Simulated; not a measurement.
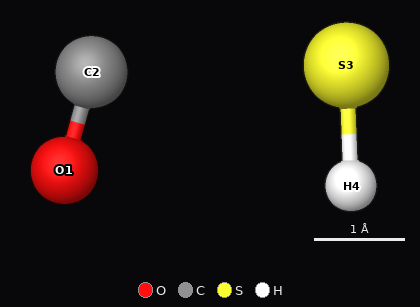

Figure 1. The structure (ball-and-stick view, seen on its broad side; atoms are numbered from 1 in the order of the input).

CHOS (charge −1): single-point calculation

CHOS, charge −1, computed with RKS PBE-D4/def2-TZVPPD.

The geometry comes from this level: PBE0-D4/def2-TZVPD.

### The input
```yaml
crystal:
  periodic: [false, false, false]
  atoms:
    - {symbol: O, position_ang: [-1.721584, -0.132556, -0.343914]}
    - {symbol: C, position_ang: [-1.108610, 0.814600, -0.506767]}
    - {symbol: S, position_ang: [1.568743, 0.219485, 0.276612]}
    - {symbol: H, position_ang: [1.210415, -1.038028, 0.593524]}
basis:
  gaussian: {orbitals: "def2-TZVPPD.json"}
total_charge: -1
hamiltonian: {xc: pbe, dispersion: d4}
```

Machine: 2 threads of Intel Xeon, 15 GiB of memory available, shared host.

Launched with:
```bash
dft run in.yaml --threads 2 --pin off --events-out ev --progress --plain --max-ram 4352MiB
```

### Output
```
Functional definition: PBE
  name "PBE"
  cite "Perdew, Burke & Ernzerhof, Phys. Rev. Lett. 77, 3865 (1996) doi:10.1103/PhysRevLett.77.3865"
  parent pbe
  parameter kappa = 0.804
  parameter beta = 0.06672455060314922
  exchange = pbe_x(kappa = kappa, mu = beta*pi^2/3)
  correlation = pbe_c(beta = beta)
735 factors; their error is unknown
mean field evaluation 1: about -13928.1220 eV, gradient 2.3e1 eV
mean field evaluation 2: about -13881.5680 eV, gradient 1.2e2 eV
mean field evaluation 4: about -13928.8687 eV, gradient 1.6e1 eV
mean field evaluation 8: about -13929.8121 eV, gradient 5.9e-2 eV
mean field evaluation 16: about -13929.7997 eV, gradient 1.0e-5 eV
mean field -13929.79971257 eV, -511.9106974794 hartree, gradient 1.0e-5 eV, S^2 0.000000; 0 other end points of the search recorded, 0 dependent functions left out
reference -13929.79976001 eV, -511.9106992231 hartree; 16, 16 occupied and 129, 129 virtual orbitals, 735 factors
Total energy: -13929.86526540 eV, -511.9131065017 hartree
```

### Summary

| quantity | value |
| --- | --- |
| outcome | converged |
| total energy | −13929.8653 eV |
| mean-field energy | −13929.7998 eV |
| dispersion energy | −0.0655 eV |
| SCF solution under orbital rotations | stable |
| wall time | 0.7 s (CPU time 1.2 s) |
| peak memory | 0.15 GiB |
